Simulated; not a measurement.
## C (Diamond): electron mobility, SERTA against temperature, fitted and tested on a withheld row

System: C (Diamond), 2 C in the cell, space group Fd-3m. Cell as run: a = 2.497, b = 2.497, c = 2.497 Å, angles 60.0, 60.0, 60.0°, 2 atoms. From the study “Electron mobility of C (Diamond) from the Boltzmann equation”.

Method: DFT LDA, scalar-relativistic, plane waves, PAW. Settings shared by all rows: cutoff 420 eV, 8×8×8 k-mesh, fixed occupations, mobility mesh 32, 2×2×2 supercell. Impurities, carrier–carrier scattering and the bands' shift with temperature are left out. Semilocal functionals usually give gaps that are too small, and light masses that are too light along with them. Without spin–orbit coupling the valence top is threefold; the coupling would split off one band and change the heavy-hole masses.

The table, with one value held back:

| temperature (K) | electron mobility, SERTA (cm²/Vs) |
| --- | --- |
| 150 | 7861 |
| 200 | 4313 |
| 300 | ? |
| 400 | 886 |
| 500 | 497 |

Choose a law, fit it, and give the withheld electron mobility, SERTA (temperature = 300 K).

**Law.** Phonon-limited mobilities often follow a power of the temperature over a limited range, a straight line of ln μ against ln T. Only rows from 200 K up are used. In symbols, ln μ = c0 + c1 ln T, with electron mobility, SERTA in cm²/Vs.

**Fit.** Least squares on 3 rows: the means are 5.8348 for ln T and 7.12157 for ln μ; the sums about the means are Sxx = 0.456635 and Sxy = -1.06868. So c1 = Sxy/Sxx = -2.3403 and c0 = 7.12157 − c1 × 5.8348 = 20.777.

| temperature (K) | ln T | ln μ | computed | fit | computed − fit |
| --- | --- | --- | --- | --- | --- |
| 200 | 5.2983 | 8.3694 | 4313 | 4347.6 | -34.6 |
| 400 | 5.9915 | 6.7867 | 886 | 858.4 | 27.6 |
| 500 | 6.2146 | 6.2086 | 497 | 509.3 | -12.3 |

The exponent is c1 = -2.34, so μ goes as T^-2.3 over this range.

**Prediction.** At temperature = 300 K, ln T = 5.7038, the fit gives ln μ = 7.4284, so the law predicts 1683.1 cm²/Vs. The computed value is 1784 cm²/Vs, 100.9 above the prediction (6.0 % of it). The row lies between fitted rows, so this is an interpolation.

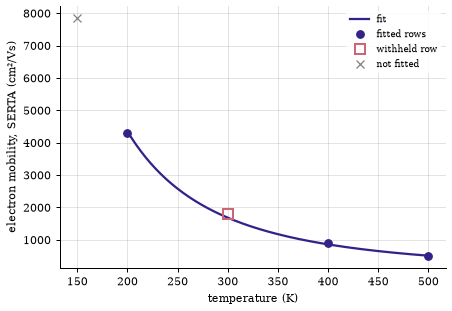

The rows, the fitted law and the withheld row.

Cost of the run (finite-displacement phonons and carrier mobility, LDA, C, 2 atoms in the unit cell, k-mesh 8×8×8, cutoff 420 eV, supercell 2×2×2): 4.1 s of wall time on 1 × NVIDIA GB200 with 16 threads of Arm Neoverse V2, shared host.

[Hosts, paths, dates, database ids (printed as entryN), source tags and the programs' standing remarks are cut or masked in the printed files.]
